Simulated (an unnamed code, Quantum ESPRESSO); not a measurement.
# One crystal, two programs: phonons of Ta

Ta in the cubic space group Im3̄m. All runs use LDA. The cells differ a little: a = 3.240 Å (Quantum ESPRESSO) and a = 3.253 Å (unnamed code).

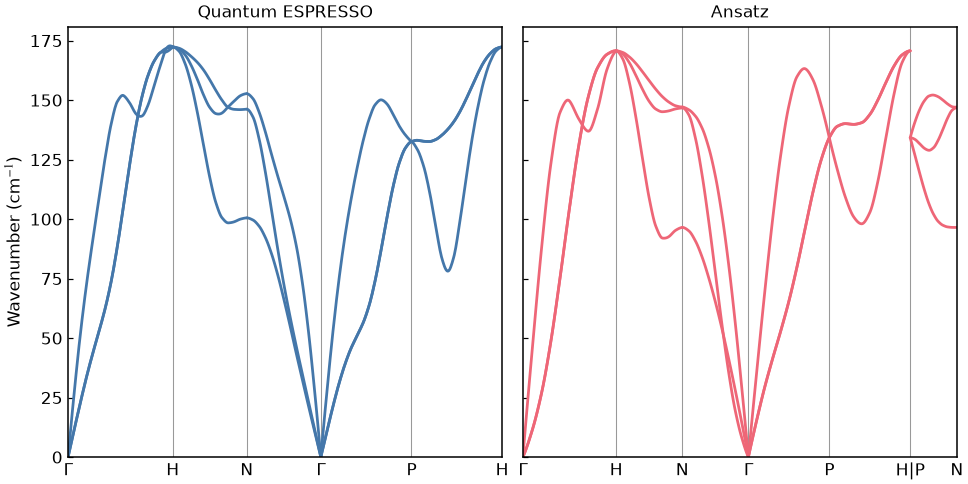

| branch at N | Quantum ESPRESSO (cm⁻¹) | unnamed code (cm⁻¹) |
| --- | --- | --- |
| 1 | 100 | 96.5 |
| 2 | 146 | 147 |
| 3 | 153 | 147 |

The largest difference at the labelled points that lie on all the meshes is 5.6 cm⁻¹, at N between Quantum ESPRESSO and the unnamed code: 3.3 % of the highest frequency. Besides the program, at least the pseudopotentials, the smearing, the cutoffs, the k-point meshes and the mesh or supercell behind the force constants differ between the runs. At points that aren't on all the meshes interpolation adds differences of its own.

Unless a measurement is named, the values are calculated.

Wall times in the study that this comes from, which may hold more runs than are used here (LDA, Ta, 1 atom), on shared hosts:

| program | run | k-mesh | cutoff | q-mesh | hardware | wall time |
| --- | --- | --- | --- | --- | --- | --- |
| unnamed code | DFPT phonons | 24×24×24 | 420 eV | 4×4×4 | 4 threads of Arm Neoverse N1 | 10 min |

Each time is that of one step. Some steps read the files of earlier runs, which need not all be listed here.

[This study's Quantum ESPRESSO runs used version 7.5.]
